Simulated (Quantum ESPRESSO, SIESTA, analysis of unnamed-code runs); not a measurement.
# C_As in AlAs (F-43m): levels and formation energies (SIESTA), part 2 of 3

Question: at which Fermi levels does C_As in AlAs (F-43m) change its charge? Model: a cell of 54 host atoms with 1 As taken out and 1 C put in.

SIESTA 5.4.2; SIESTA numerical-orbital DFT, PBEsol, DZP basis, PseudoDojo 0.4.1 potentials converted to PSML; charged supercells in a uniform background, point-charge correction with alignment at far sites.

So far. Step 2 (Band edges): The gap at this level is 1.52 eV.

## Step 3: Relaxing each charge state

Level of this step: SIESTA numerical-orbital DFT, PBEsol, DZP basis, PseudoDojo 0.4.1 potentials converted to PSML; relaxation of all atoms of a defect supercell (SIESTA).

Each state starts from the atoms near the defect displaced at random, so that no symmetry of the ideal site is imposed. An odd electron count needs spin polarisation, and the total moment is held fixed to keep the state apart from its neighbours in spin. Charge 0 is shown in full.

The input, defect.fdf:

```
SystemName                      Al27As26C
SystemLabel                     defect
NumberOfSpecies                 3
NumberOfAtoms                   54
%block ChemicalSpeciesLabel
  1   13 Al
  2   33 As
  3    6 C
%endblock ChemicalSpeciesLabel
LatticeConstant                 1.0 Ang
%block LatticeVectors
     0.007860000     8.549952000     8.549952000
     8.549952000     0.007860000     8.549952000
     8.549952000     8.549952000     0.007860000
%endblock LatticeVectors
AtomicCoordinatesFormat         Fractional
%block AtomicCoordinatesAndAtomicSpecies
     0.000022914     0.000022914     0.000022914  1
     0.083308958     0.083308958     0.083308958  2
     0.000022914     0.000022914     0.333356247  1
     0.083308958     0.083308958     0.416642292  2
     0.000022914     0.000022914     0.666689580  1
     0.083308958     0.083308958     0.749975625  2
     0.000022914     0.333356247     0.000022914  1
     0.083308958     0.416642292     0.083308958  2
     0.000022914     0.333356247     0.333356247  1
     0.079673273     0.414647775     0.420232207  2
     0.000022914     0.333356247     0.666689580  1
     0.084544629     0.419579860     0.745114477  2
     0.000022914     0.666689580     0.000022914  1
     0.083308958     0.749975625     0.083308958  2
     0.000022914     0.666689580     0.333356247  1
     0.084561437     0.746887718     0.420835152  2
     0.000022914     0.666689580     0.666689580  1
     0.083308958     0.749975625     0.749975625  2
     0.333356247     0.000022914     0.000022914  1
     0.416642292     0.083308958     0.083308958  2
     0.333356247     0.000022914     0.333356247  1
     0.418921164     0.078466193     0.419003438  2
     0.333356247     0.000022914     0.666689580  1
     0.420334525     0.084017279     0.745490054  2
     0.333356247     0.333356247     0.000022914  1
     0.418597643     0.413507647     0.087052406  2
     0.337185105     0.333392581     0.328960975  1
     0.412934744     0.414622041     0.419494143  3
     0.336469482     0.328949041     0.668803970  1
     0.419472251     0.417716524     0.745067671  2
     0.333356247     0.666689580     0.000022914  1
     0.416575629     0.747285676     0.081285938  2
     0.332962201     0.670164086     0.334749964  1
     0.415591463     0.747127706     0.421544901  2
     0.333356247     0.666689580     0.666689580  1
     0.416642292     0.749975625     0.749975625  2
     0.666689580     0.000022914     0.000022914  1
     0.749975625     0.083308958     0.083308958  2
     0.666689580     0.000022914     0.333356247  1
     0.746684126     0.087912444     0.415157114  2
     0.666689580     0.000022914     0.666689580  1
     0.749975625     0.083308958     0.749975625  2
     0.666689580     0.333356247     0.000022914  1
     0.754840475     0.415298221     0.080410754  2
     0.671640498     0.332521363     0.331826337  1
     0.745050640     0.419344967     0.417418081  2
     0.666689580     0.333356247     0.666689580  1
     0.749975625     0.416642292     0.749975625  2
     0.666689580     0.666689580     0.000022914  1
     0.749975625     0.749975625     0.083308958  2
     0.666689580     0.666689580     0.333356247  1
     0.749975625     0.749975625     0.416642292  2
     0.666689580     0.666689580     0.666689580  1
     0.749975625     0.749975625     0.749975625  2
%endblock AtomicCoordinatesAndAtomicSpecies
%block kgrid.MonkhorstPack
    2   0   0  0.50
    0   2   0  0.50
    0   0   2  0.50
%endblock kgrid.MonkhorstPack
XC.Functional                   GGA
XC.Authors                      PBEsol
PAO.BasisSize                   DZP
PAO.EnergyShift                 0.005 Ry
Mesh.Cutoff                     300 Ry
Spin                            polarized
%block DM.InitSpin
    27   0.200
    28   0.200
    29   0.200
    33   0.200
    45   0.200
%endblock DM.InitSpin
Spin.Fix                        true
Spin.Total                      1.0
OccupationFunction              FD
ElectronicTemperature           0.01 eV
MaxSCFIterations                150
SCF.MustConverge                true
SCF.Mixer.Method                Pulay
SCF.Mixer.Weight                0.1
SCF.Mixer.History               10
SCF.DM.Tolerance                3.0e-4
SCF.H.Tolerance                 3.0e-3 eV
WriteForces                     true
Charge.Mulliken                 end
SaveRho                         true
SaveElectrostaticPotential      true
Charge.Hirshfeld                end
Charge.Voronoi                  end
MD.TypeOfRun                    Broyden
MD.Steps                        90
MD.MaxForceTol                  0.04 eV/Ang
MD.MaxDispl                     0.15 Ang
WriteCoorStep                   true
AtomCoorFormatOut               Fractional
```

The run is started by

```
$ OMP_NUM_THREADS=1 siesta defect.fdf > defect.out
```

The log of the run:

```text
Version         : 5.4.2

                           ***********************
                           *  WELCOME TO SIESTA  *
                           ***********************

[...]
reinit: Reading from file defect.fdf

reinit: -----------------------------------------------------------------------
reinit: System Name: Al27As26C
reinit: -----------------------------------------------------------------------
reinit: System Label: defect
reinit: -----------------------------------------------------------------------

[...]
initatom: Reading input for the pseudopotentials and atomic orbitals ----------
Species number:   1 Atomic number:   13 Label: Al
Species number:   2 Atomic number:   33 Label: As
Species number:   3 Atomic number:    6 Label: C

[... pseudopotential checks and orbital generation ...]

prinput: Basis input

PAO.BasisType split

%block ChemicalSpeciesLabel
    1   13 Al                      # Species index, atomic number, species label
    2   33 As                      # Species index, atomic number, species label
    3    6 C                       # Species index, atomic number, species label
%endblock ChemicalSpeciesLabel

%block PAO.Basis                 # Define Basis set
# WARNING: This information might be incomplete!
Al                    2                    # Species label, number of l-shells
 n=3   0   2                         # n, l, Nzeta
   6.641      4.635
   1.000      1.000
 n=3   1   2 P   1                   # n, l, Nzeta, Polarization, NzetaPol
   8.738      6.223
   1.000      1.000
As                    4                    # Species label, number of l-shells
 n=4   0   2                         # n, l, Nzeta
   5.233      3.543
   1.000      1.000
 n=4   1   2                         # n, l, Nzeta
   6.885      4.743
   1.000      1.000
 n=3   2   1                         # n, l, Nzeta
   2.743
   1.000
 n=4   2   1                         # n, l, Nzeta
   6.885
   1.000
C                     2                    # Species label, number of l-shells
 n=2   0   2                         # n, l, Nzeta
   4.859      3.157
   1.000      1.000
 n=2   1   2 P   1                   # n, l, Nzeta, Polarization, NzetaPol
[...]
%endblock PAO.Basis

prinput: ----------------------------------------------------------------------

coor:   Atomic-coordinates input format  =     Fractional

[...]
siesta: System type = bulk

initatomlists: Number of atoms, orbitals, and projectors:     54   832   962

[... echo of the settings ...]

siesta: k-grid: Number of k-points = 4
siesta: k-points from Monkhorst-Pack grid
siesta: k-cutoff (effective) =    12.080 Ang
siesta: k-point supercell and displacements
siesta: k-grid:     2     0     0      0.500
siesta: k-grid:     0     2     0      0.500
siesta: k-grid:     0     0     2      0.500

diag: Algorithm                                     = D&C
diag: Absolute tolerance                            =  0.100E-15
diag: Orthogonalization factor                      =  0.100E-05

superc: Internal auxiliary supercell:     3 x     3 x     3  =      27
superc: Number of atoms, orbitals, and projectors:   1458  22464  25974

                     ====================================
                        Begin Broyden opt. move =      0
                     ====================================

[...]
superc: Internal auxiliary supercell:     3 x     3 x     3  =      27
superc: Number of atoms, orbitals, and projectors:   1458  22464  25974

outcell: Unit cell vectors (Ang):
        0.007860    8.549952    8.549952
        8.549952    0.007860    8.549952
        8.549952    8.549952    0.007860

outcell: Cell vector modules (Ang)   :   12.091461   12.091461   12.091461
outcell: Cell angles (23,13,12) (deg):     59.9392     59.9392     59.9392
outcell: Cell volume (Ang**3)        :   1248.3080
[...]
Initializing Density Matrix...

[...]
DM filled with atomic data (user-defined):

InitMesh: MESH = 108 x 108 x 108 = 1259712
InitMesh: Mesh cutoff (required, used) =   300.000   330.434 Ry

[...]
iscf     Eharris(eV)        E_KS(eV)     FreeEng(eV)     dDmax     Ef_up Ef_dn(eV) dHmax(eV)
   scf:    1   -76758.259385   -76805.440553   -76805.444761  0.741479 -5.501478 -5.877051 16.000893
[...]
scf:    2   -76815.881254   -76812.898300   -76812.900294  0.099563 -5.198214 -5.462922  3.203278
[...]
scf:    3   -76813.904912   -76813.462112   -76813.464147  0.015070 -5.096543 -5.329225  1.190226
[...]
scf:    4   -76814.214922   -76813.912083   -76813.914264  0.013648 -5.029564 -5.201906  0.576247
[...]
scf:    5   -76814.061394   -76814.006840   -76814.008965  0.003168 -5.058811 -5.199294  0.372283
[...]
scf:    6   -76814.029328   -76814.021910   -76814.023852  0.004725 -5.035147 -5.144123  0.204038
[...]
scf:    7   -76814.031008   -76814.026659   -76814.028417  0.003955 -5.033087 -5.110711  0.253228
[...]
scf:    8   -76814.027488   -76814.028944   -76814.030540  0.002781 -5.052528 -5.112614  0.219772
[...]
scf:    9   -76814.030322   -76814.030249   -76814.031786  0.001729 -5.045036 -5.097296  0.068420
[...]
scf:   10   -76814.030677   -76814.030460   -76814.031947  0.000588 -5.046978 -5.095030  0.064130
[...]
scf:    2   -76816.936084   -76817.029852   -76817.034626  0.004243 -5.180136 -5.542416  1.063223
[...]
scf:    3   -76817.081219   -76817.072801   -76817.077576  0.003379 -5.182010 -5.543242  0.007076
[...]
scf:    4   -76817.072850   -76817.072831   -76817.077605  0.000080 -5.182109 -5.543079  0.003728
[...]
scf:    5   -76817.072837   -76817.072835   -76817.077610  0.000051 -5.182063 -5.543015  0.005744
[...]
scf:    6   -76817.072837   -76817.072836   -76817.077611  0.000017 -5.182048 -5.543019  0.001219
     spin moment: {S} , |S| = {        0.0        0.0    1.00000 }     1.00000

SCF Convergence by DM+H criterion
[...]
SCF cycle converged after 6 iterations

[...]
siesta: E_KS(eV) =           -76817.0728

siesta: Atomic forces (eV/Ang):
     1    0.000179   -0.000521    0.001007
     2    0.003125   -0.000084   -0.000953
     3    0.001271    0.002032    0.006033
     4   -0.000878    0.003070    0.002108
     5    0.000146    0.001191   -0.002331
     6   -0.001451   -0.000029    0.002851
     7    0.010587    0.001582   -0.010191
     8    0.000880   -0.001072   -0.002941
     9   -0.003513    0.005347    0.003517
    10    0.003606   -0.001517    0.005683
[...]
50   -0.001604    0.003002   -0.000263
    51   -0.006163    0.004169   -0.005279
    52    0.000406   -0.003157   -0.003248
    53    0.000387    0.002447    0.000432
    54    0.000659    0.002687    0.001590
   Tot    0.027240    0.000064    0.016564
   Max    0.020226
   Res    0.004366    sqrt( Sum f_i^2 / 3N )
   Max    0.020226    constrained

Stress tensor Voigt[x,y,z,yz,xz,xy] (kbar):       16.22       16.19       16.22       -1.18       -1.17       -1.18
[...]
outcoor: Relaxed atomic coordinates (fractional):
    0.00022823   -0.00032264    0.00012357   1       1  Al
    0.08367928    0.08296896    0.08302604   2       2  As
   -0.00057666   -0.00094190    0.33423704   1       3  Al
    0.08310401    0.08318077    0.41666860   2       4  As
    0.00014545   -0.00002071    0.66713763   1       5  Al
    0.08393261    0.08359102    0.74944808   2       6  As
    0.00031252    0.33416816   -0.00150848   1       7  Al
    0.08356421    0.41658775    0.08303641   2       8  As
   -0.00089589    0.33425213    0.33411559   1       9  Al
    0.09145884    0.41440972    0.41495285   2      10  As
    0.00110010    0.33531569    0.66549130   1      11  Al
    0.09197988    0.41475280    0.74454411   2      12  As
   -0.00011497    0.66704295    0.00029342   1      13  Al
    0.08385024    0.74897980    0.08409391   2      14  As
    0.00124942    0.66494107    0.33582324   1      15  Al
    0.09129846    0.74499360    0.41510860   2      16  As
    0.00126118    0.66522216    0.66557540   1      17  Al
    0.08371441    0.74932713    0.74966558   2      18  As
    0.33486795   -0.00136075   -0.00094081   1      19  Al
    0.41671872    0.08292153    0.08319204   2      20  As
[...]
0.41728900    0.41639449    0.41630329   3      28  C
[...]
0.62449837    0.34791952    0.34695023   1      45  Al
    0.74489506    0.41526691    0.41476804   2      46  As
    0.66556615    0.33559211    0.66519124   1      47  Al
    0.75012752    0.41621393    0.74994133   2      48  As
    0.66547383    0.66523198    0.00101874   1      49  Al
    0.74924151    0.74936958    0.08381238   2      50  As
    0.66515168    0.66568873    0.33566127   1      51  Al
    0.75023515    0.74986039    0.41631940   2      52  As
    0.66685255    0.66671841    0.66681519   1      53  Al
    0.75015772    0.74994795    0.74992549   2      54  As

[...]
siesta: Final energy (eV):
siesta:  Band Struct. =  -12495.298818
siesta:       Kinetic =   54579.446780
siesta:       Hartree =   26925.642846
[...]
siesta:         Exch. =  -16436.469293
siesta:         Corr. =   -1042.327304
[...]
siesta:   Exch.-corr. =  -17478.796597
siesta:  Ion-electron = -108774.089441
siesta:       Ion-ion =  -32069.276424
[...]
siesta:         Total =  -76817.072836
siesta:      Fermi_up =      -5.182048
siesta:      Fermi_dn =      -5.543019

siesta: Stress tensor (static) (eV/Ang**3):
siesta:     0.010121   -0.000737   -0.000733
siesta:    -0.000737    0.010105   -0.000737
siesta:    -0.000733   -0.000737    0.010123

siesta: Cell volume =       1248.307959 Ang**3

siesta: Pressure (static):
siesta:                Solid            Molecule  Units
siesta:          -0.00011018         -0.00010944  Ry/Bohr**3
siesta:          -0.01011639         -0.01004805  eV/Ang**3
siesta:         -16.20823810        -16.09874423  kBar

[...]
mulliken: Qtot =      238.000

[...]
mulliken: Qtot =      237.000

Mulliken Atomic Populations:
Atom #   charge [q] valence [e]      Sz [e]  Species
     1    -0.457045    3.457045    0.010376  Al
     2     0.465242   14.534758    0.026922  As
     3    -0.479539    3.479539    0.007710  Al
     4     0.466346   14.533654    0.022913  As
     5    -0.457776    3.457776    0.008160  Al
     6     0.459585   14.540415    0.027245  As
     7    -0.479584    3.479584    0.007700  Al
     8     0.466335   14.533665    0.022897  As
     9    -0.478595    3.478595    0.008718  Al
    10     0.432557   14.567443    0.032952  As
    11    -0.456121    3.456121    0.011393  Al
    12     0.435550   14.564450    0.026810  As
    13    -0.457866    3.457866    0.008174  Al
    14     0.459484   14.540516    0.027249  As
    15    -0.456144    3.456144    0.011413  Al
    16     0.434701   14.565299    0.026954  As
    17    -0.454454    3.454454    0.013776  Al
    18     0.459549   14.540451    0.026886  As
    19    -0.479368    3.479368    0.007739  Al
    20     0.466325   14.533675    0.022953  As
[...]
28     0.156237    3.843763    0.015857  C
[...]
45    -0.322206    3.322206    0.005379  Al
    46     0.433457   14.566543    0.029879  As
    47    -0.455728    3.455728    0.011672  Al
    48     0.475062   14.524938    0.027322  As
    49    -0.454408    3.454408    0.013889  Al
    50     0.459533   14.540467    0.026945  As
    51    -0.455643    3.455643    0.011670  Al
    52     0.475142   14.524858    0.027374  As
    53    -0.430794    3.430794    0.009932  Al
    54     0.473990   14.526010    0.031220  As
 Total    -0.000000                1.000000

[...]
Job completed
```

The steps and moves of this run count from the displaced start.

Relaxation path:

| step | energy less that of the first step (eV) | largest force (eV/Å) |
| --- | --- | --- |
| 0 | 0.0000 | 2.7261 |
| 1 | -0.5434 | 2.3688 |
| 2 | -1.7546 | 1.7462 |
| 3 | -2.5687 | 1.2462 |
| 4 | -2.6348 | 1.2850 |
| 5 | -2.8579 | 1.3811 |
| 6 | -2.9660 | 0.4744 |
| 7 | -3.0296 | 0.2960 |
| 8 | -3.0364 | 0.1875 |
| 9 | -3.0371 | 0.2139 |
| 10 | -3.0408 | 0.1075 |
| 11 | -3.0418 | 0.0249 |

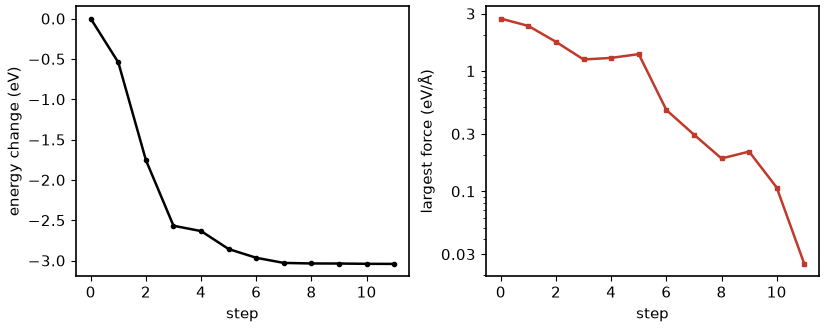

Energy and largest force along the relaxation.

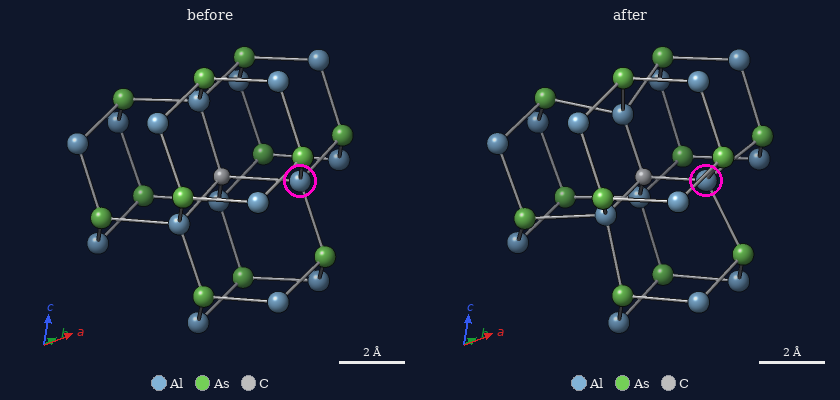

Before and after: the atoms that start within 5 Å of the centre. Al45, which moves most, is ringed if it is among them.

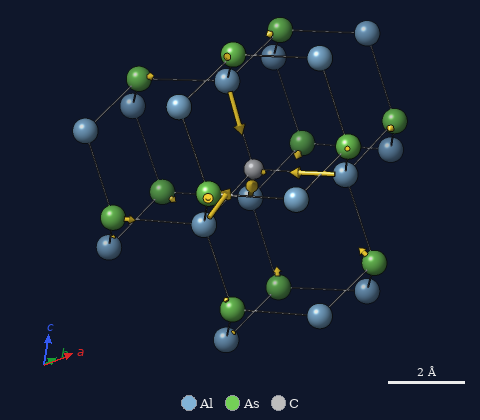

Displacements in the relaxation near the centre, exaggerated; the longest in the cell stands for 0.47 Å.

The atoms that moved most (Å):

| atom | dx | dy | dz | length |
| --- | --- | --- | --- | --- |
| Al45 | 0.260 | -0.274 | -0.271 | 0.465 |
| Al33 | -0.284 | 0.239 | -0.270 | 0.459 |
| Al29 | -0.230 | -0.283 | 0.258 | 0.447 |
| Al27 | 0.280 | 0.255 | 0.210 | 0.433 |
| As10 | -0.047 | 0.056 | 0.099 | 0.123 |
| As22 | 0.071 | -0.067 | 0.072 | 0.121 |
| As44 | 0.081 | 0.013 | -0.079 | 0.114 |
| As32 | 0.063 | 0.073 | -0.036 | 0.104 |

Neighbours of C28 at the end:

| atom | distance (Å) |
| --- | --- |
| Al27 | 2.043 |
| Al45 | 2.044 |
| Al33 | 2.046 |
| Al29 | 2.046 |
| As32 | 3.945 |
| As46 | 3.945 |
| As40 | 3.945 |
| As12 | 3.948 |
| As30 | 3.950 |
| As34 | 3.951 |
| As26 | 3.952 |
| As24 | 3.952 |
| As16 | 3.954 |
| As44 | 3.954 |
| As22 | 3.958 |
| As10 | 3.960 |

Energies on the run's own zero. States near gap, by row:

| spin | k | band | energy (eV) | filled by count |
| --- | --- | --- | --- | --- |
| up | 0 | 234 | -5.976 | 1 |
| up | 0 | 235 | -5.816 | 1 |
| up | 0 | 236 | -5.816 | 1 |
| up | 0 | 237 | -5.465 | 1 |
| up | 0 | 238 | -5.465 | 1 |
| up | 0 | 239 | -3.42 | 0 |
| up | 0 | 240 | -3.388 | 0 |
| up | 0 | 241 | -3.387 | 0 |
| up | 0 | 242 | -3.226 | 0 |
| up | 1 | 234 | -6.025 | 1 |
| up | 1 | 235 | -5.924 | 1 |
| up | 1 | 236 | -5.851 | 1 |
| up | 1 | 237 | -5.774 | 1 |
| up | 1 | 238 | -5.57 | 1 |
| up | 1 | 239 | -3.66 | 0 |
| up | 1 | 240 | -3.003 | 0 |
| up | 1 | 241 | -2.957 | 0 |
| up | 1 | 242 | -2.858 | 0 |
| down | 0 | 233 | -5.992 | 1 |
| down | 0 | 234 | -5.943 | 1 |
| down | 0 | 235 | -5.783 | 1 |
| down | 0 | 236 | -5.783 | 1 |
| down | 0 | 237 | -5.432 | 1 |
| down | 0 | 238 | -5.431 | 0 |
| down | 0 | 239 | -3.413 | 0 |
| down | 0 | 240 | -3.384 | 0 |
| down | 0 | 241 | -3.383 | 0 |
| down | 1 | 233 | -6.046 | 1 |
| down | 1 | 234 | -6.002 | 1 |
| down | 1 | 235 | -5.898 | 1 |
| down | 1 | 236 | -5.819 | 1 |
| down | 1 | 237 | -5.76 | 1 |
| down | 1 | 238 | -5.536 | 0 |
| down | 1 | 239 | -3.655 | 0 |
| down | 1 | 240 | -2.998 | 0 |
| down | 1 | 241 | -2.949 | 0 |

(Part 2 of 3 ends here.)

[Logs are printed without paths, hosts, clocks, repeated set-up lines and the standing remarks that a program may print on its own settings, such as how far it seeks lower states.]

[Hosts, paths, dates, database ids (printed as entryN), source tags and the programs' standing remarks are cut or masked in the printed files.]

[For some hosts the program warned that the k-mesh of the response run may be too coarse for force constants and the static dielectric constant; such warnings are not shown here.]

[Charge tables in the logs are Mulliken or Hirshfeld populations, whose sizes and signs can differ; where basis functions stand at a vacancy, SIESTA counts their charge against the missing atom's valence.]

[In relaxation paths of CP2K, step 0 can be the structure after the first move, since the trajectory file begins there, and the last row can be the final structure solved once more.]

[This study's Quantum ESPRESSO runs used version 7.5.]
